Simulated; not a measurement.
## CH4O: single-point calculation

- system: CH4O
- method: RKS B3LYP-D4/def2-TZVPPD

The input adds 2 ghost centres (basis functions without nuclei or electrons, not drawn) at the places of a partner molecule, so the energy is that in the basis of the pair. The geometry: rigid move from PBE0-D4/def2-TZVP.

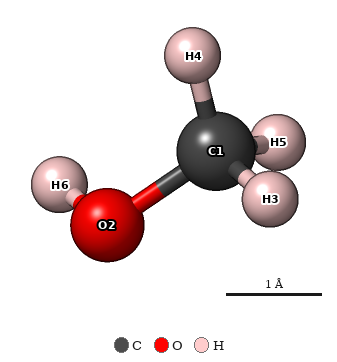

Fig. 1: The input geometry (ball-and-stick view, seen at a tilt; atoms are numbered from 1 in the order of the input). Bond lengths as drawn: C–H 1.09 to 1.10 Å, C–O 1.41 Å and H–O 0.96 Å.

Input file
```yaml
crystal:
  periodic: [false, false, false]
  atoms:
    - {symbol: C, position_ang: [-0.010958, -0.194866, -1.313882]}
    - {symbol: O, position_ang: [-0.389901, -1.063935, -0.275299]}
    - {symbol: H, position_ang: [-0.280816, -0.675636, -2.255170]}
    - {symbol: H, position_ang: [1.070149, -0.004604, -1.328669]}
    - {symbol: H, position_ang: [-0.532756, 0.769912, -1.265538]}
    - {symbol: H, position_ang: [-0.168948, -0.646772, 0.562331]}
basis:
  gaussian:
    orbitals: "def2-TZVPPD.json"
    ghost_atoms:
      - {symbol: C, position_ang: [0.132751, 0.644575, 2.573232]}
      - {symbol: O, position_ang: [0.192067, 1.239000, 3.522324]}
hamiltonian: {xc: {name: B3LYP}, dispersion: d4}
```

Launch command:
```bash
dft run in.yaml --threads 4 --pin off --events-out ev --progress --plain --max-ram 9574MiB
```

Output
```
Functional definition: B3LYP
  name "B3LYP"
  cite "Stephens, Devlin, Chabalowski & Frisch, J. Phys. Chem. 98, 11623 (1994) doi:10.1021/j100096a001"
  cite "Becke, Phys. Rev. A 38, 3098 (1988) doi:10.1103/PhysRevA.38.3098"
  cite "Lee, Yang & Parr, Phys. Rev. B 37, 785 (1988) doi:10.1103/PhysRevB.37.785"
  cite "Vosko, Wilk & Nusair, Can. J. Phys. 58, 1200 (1980) doi:10.1139/p80-159"
  parameter a0 = 0.2
  parameter ax = 0.72
  parameter ac = 0.81
  exchange = (1 - a0 - ax)*slater_x + ax*b88_x + a0*exact_x
  correlation = (1 - ac)*vwn_rpa_c + ac*lyp_c
932 factors; their error is unknown
mean field evaluation 1: about -3145.0482 eV, gradient 5.4e1 eV
mean field evaluation 2: about -3137.2797 eV, gradient 8.4e1 eV
mean field evaluation 4: about -3150.5237 eV, gradient 3.8e0 eV
mean field evaluation 8: about -3150.5427 eV, gradient 3.3e-2 eV
mean field -3150.54265485 eV, -115.7803070511 hartree, gradient 2.7e-5 eV, S^2 0.000000; 0 other end points of the search recorded, 0 dependent functions left out
reference -3150.54287704 eV, -115.7803152166 hartree; 9, 9 occupied and 213, 213 virtual orbitals, 932 factors
Total energy: -3150.60927760 eV, -115.7827553920 hartree
```

Results in brief

```tsv
quantity	value
outcome	converged
total energy	−3150.6093 eV
mean-field energy	−3150.5429 eV
dispersion energy	−0.0664 eV
SCF solution under orbital rotations	stable
hardware	4 threads of Intel Xeon, 15 GiB of memory available, shared host
wall time	1.9 s (CPU time 6.2 s)
peak memory	0.43 GiB
```
